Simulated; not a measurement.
# How the lattice of AgBr takes up heat

AgBr, cubic, space group Fm3̄m (No. 225), with a = 5.785 Å. The phonons behind the curve were computed with r²SCAN by density-functional perturbation theory on 4 × 4 × 4 wavevectors, at the computed lattice constants.

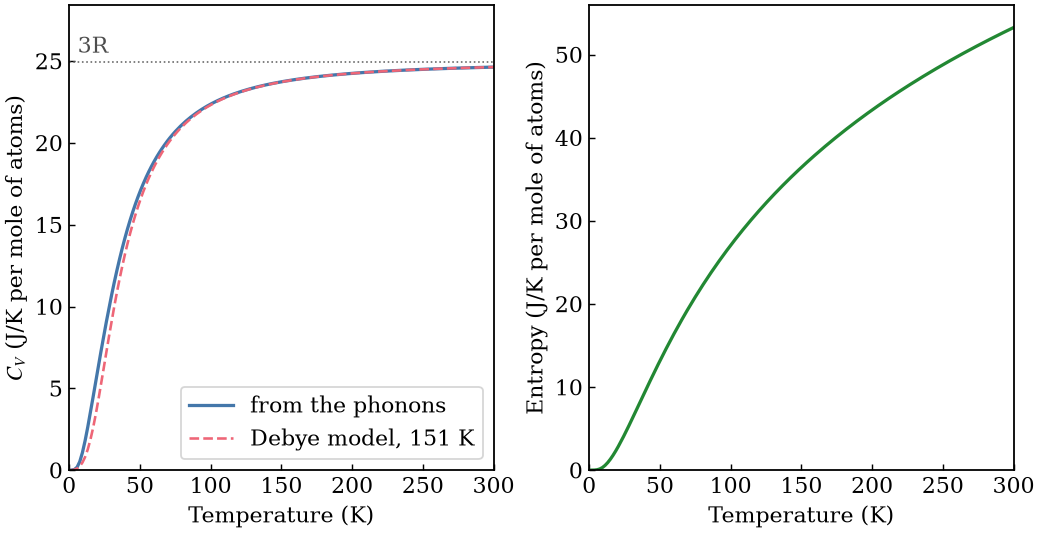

At 300 K the heat capacity is 24.6 J/K per mole of atoms, 99 % of the classical 3R = 24.9. It passes half of the classical value at 34 K. The highest phonon frequency is 130 cm⁻¹, which corresponds to 187 K: far below that temperature the stiffest modes are hardly excited. The dashed line is a Debye model with 151 K, taken from the second moment of the spectrum. It departs most near 21 K, where it is 2.0 J/K lower than the sum over the computed modes. The vibrational entropy at 300 K is 53.2 J/K per mole of atoms. The calculation is harmonic and at constant volume, so a measured heat capacity at constant pressure lies somewhat higher at high temperature.

Cost of the run (DFPT phonons, r2SCAN, AgBr, 2 atoms, k-mesh 8×8×8, cutoff 500 eV, q-mesh 4×4×4): 7.9 min of wall time on 4 threads of Arm Neoverse V1, shared host.
